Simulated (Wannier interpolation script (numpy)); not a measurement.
# Anomalous Hall conductivity of Fe from two sets of Wannier functions

Fe in the cubic space group Im3̄m, a = 2.840 Å. One run (PBE with spin–orbit coupling in the unnamed code) was turned into two sets of Wannier functions: one by projecting on atomic orbitals, one whose spread was then minimised. The physics shouldn't depend on this choice, so the difference hints at the error of the interpolation and of the sums, which run over 154 × 154 × 154 and 105 × 105 × 105 points. Counted along the magnetisation, which points along a body diagonal of the cube, with Fermi occupations at 300 K.

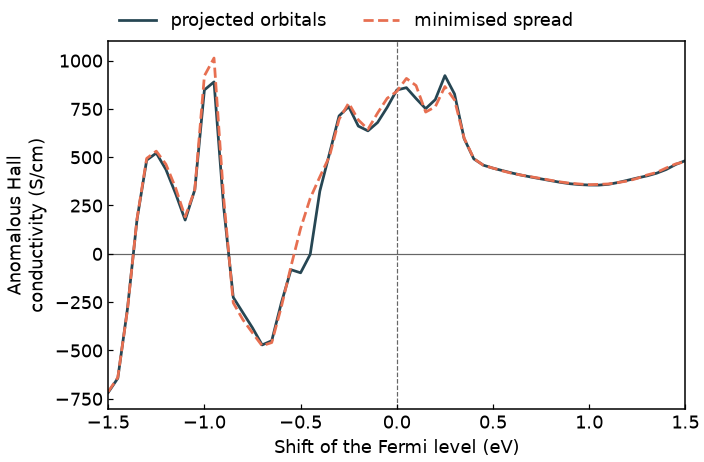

At the Fermi level the anomalous Hall conductivity is 847 with the projected orbitals and 840 S/cm with the minimised spread. Over the range shown the curves lie at most 290 S/cm apart, at −0.45 eV, or 29 % of the largest value. The sum holds the intrinsic contribution only, without scattering.

Values given without a source come from calculations.

Measured cost of the runs behind these results (Wannier interpolation script, PBE, spin-orbit, Fe, 1 atom, k-mesh 7×7×7, cutoff 980 eV), all on 4 threads of Arm Neoverse N1, shared host:

| run | wall time |
| --- | --- |
| sums over meshes up to 154×154×154 | 3.5 min |
| sums over meshes up to 49×49×49 | 29 s |

Each time is that of one step. Some steps read the files of earlier runs, which need not all be listed here.
